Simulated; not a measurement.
# AlH3F (doublet): trial inputs and their diagnosis at distance Al1–H4 along a hydrogen transfer = 1.860 Å

2 inputs are run for AlH3F (doublet) as typed; the log has to tell whether the result can be used and what must change.

The runs use an electronic-structure code, Gaussian basis; the settings change from run to run.

19 further runs of the same task are left out: 9 for a known fault of the program, 8 that didn't finish, 2 set aside as unsound or not needed.

### 1 What is computed

The geometry derives from fragments relaxed apart (PBE0/def2-TZVP) and kept rigid, so it is no stationary point. A hydrogen atom is moved between rigid fragments.

5 atoms, charge 0, spin multiplicity 2.

Atoms are counted from 1 here; the program's logs count them from 0.

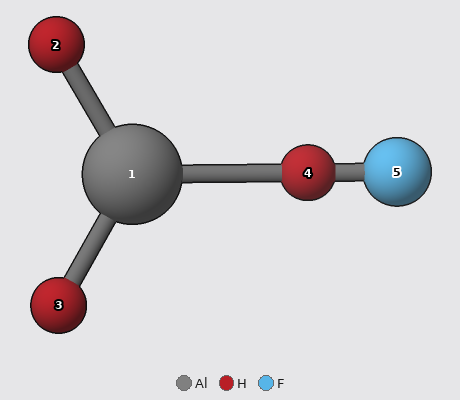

The geometry (aluminium grey, hydrogen red, fluorine blue); atoms are numbered from 1 in the order of the file.

As a file:

```csv
atom,x (Å),y (Å),z (Å)
Al1,-1.09350,0.00000,0.00000
H2,-1.88643,1.37338,0.00000
H3,-1.88643,-1.37338,0.00000
H4,0.76650,0.00000,0.00000
F5,1.71250,0.00000,0.00000
```

### 2 Try 1

File in.yaml:

```yaml
crystal:
  periodic: [false, false, false]
  atoms:
    - {symbol: Al, position_ang: [-1.093505, 0.000000, 0.000000]}
    - {symbol: H, position_ang: [-1.886428, 1.373384, 0.000000]}
    - {symbol: H, position_ang: [-1.886428, -1.373384, 0.000000]}
    - {symbol: H, position_ang: [0.766495, 0.000000, 0.000000]}
    - {symbol: F, position_ang: [1.712495, 0.000000, 0.000000]}
basis:
  gaussian: {orbitals: "6-31G*"}
magnetization: {spin_polarized: false, initial_magnetization: 1}
correlation: {method: fic_mrcisd_q, electrons: outside_noble_gas}
output: {forces: true}
```

Command:

```
> dft run in.yaml --threads 1 --pin off --events-out ev --progress --plain --max-ram 2393MiB
```

The program printed:

```text
Error: this correlation method needs an active space: name one as the reference
```

Run time: 0.03 s. Hardware: 1 thread of Arm Neoverse V1, shared host.

Diagnosis: The run was refused. This method needs an active space and has none. Cure: add an active_space block.

### 3 Try 2

File in.yaml:

```yaml
crystal:
  periodic: [false, false, false]
  atoms:
    - {symbol: Al, position_ang: [-0.578683, 0.000000, 0.000000]}
    - {symbol: H, position_ang: [-0.998298, 0.726795, 0.000000]}
    - {symbol: H, position_ang: [-0.998298, -0.726795, 0.000000]}
    - {symbol: H, position_ang: [0.405629, 0.000000, 0.000000]}
    - {symbol: F, position_ang: [0.906252, 0.000000, 0.000000]}
basis:
  gaussian: {orbitals: cc-pVDZ}
magnetization: {spin_polarized: true, initial_magnetization: 1}
hamiltonian: {xc: {name: PBE0}, pseudopotentials: {relativity: scalar}}
correlation: {method: bccd, electrons: outside_noble_gas}
scf: {lower_state_search: light}
output: {forces: true}
```

Same command.

The program printed, shortened:

```text
Functional definition: PBE0
  name "PBE0"
  cite "Adamo & Barone, J. Chem. Phys. 110, 6158 (1999) doi:10.1063/1.478522"
  cite "Perdew, Burke & Ernzerhof, Phys. Rev. Lett. 77, 3865 (1996) doi:10.1103/PhysRevLett.77.3865"
  parent pbe
[...]
435 factors; integrals over basis functions are off by at most 5.3e-4 eV
[...]
mean field -9312.65770746 eV, -342.2338584031 hartree, gradient 6.8e-6 eV, S^2 0.754078; 2 other end points of the search recorded, 0 dependent functions left out
6 core orbitals not correlated: weight in the atoms' cores, before any rotation towards them, 0.992 or more for the frozen orbitals, at most 0.006 for the correlated occupied ones
reference -9291.72228757 eV, -341.4644959128 hartree; 7, 6 occupied and 34, 35 virtual orbitals, 435 factors
second order -7.07051534 eV of doubles, -0.11641158 eV of singles
cycle   1  -7.62764631 eV  change   -4.4e-1 eV  update   5.0e-2
[...]
cycle  11  -7.82644763 eV  change    8.4e-9 eV  update   5.2e-7
[...]
Total energy: -9299.54873520 eV, -341.7521125581 hartree
Relativity: scalar
Atom 0 at    -0.578683     0.000000     0.000000 Å, force    21.844805     0.000000     0.000000 eV/Å
Atom 1 at    -0.998298     0.726795     0.000000 Å, force   -28.458038    52.981443    -0.000000 eV/Å
Atom 2 at    -0.998298    -0.726795     0.000000 Å, force   -28.458038   -52.981443    -0.000000 eV/Å
Atom 3 at     0.405629     0.000000     0.000000 Å, force  -138.896412    -0.000000     0.000000 eV/Å
Atom 4 at     0.906252     0.000000     0.000000 Å, force   173.967683    -0.000000    -0.000000 eV/Å
Dipole moment:     0.620252    -0.000000    -0.000000 e Å
```

Wall time 8 s (1 thread of Arm Neoverse V1, shared host).

What is wrong: The run converged, which proves nothing about the input. The coordinates are scaled by the bohr-ångström factor. The shortest distance is 0.50 Å, against 0.95 Å in the geometry of step 1. Its energy belongs to another geometry. Fix: restore the coordinates in ångström.

### 4 Summary

```csv
try,level,ended,cause,time
1,'fic_mrcisd_q'/6-31G*,refused,this method needs an active space and has none,0.03 s
2,BCCD/cc-pVDZ,converged,the coordinates are scaled by the bohr-ångström factor,8 s
```

1 refused, 1 converged. The input that converges on a wrong geometry or spin is the dangerous one: no error points at it, so geometry and ⟨S²⟩ have to be checked.
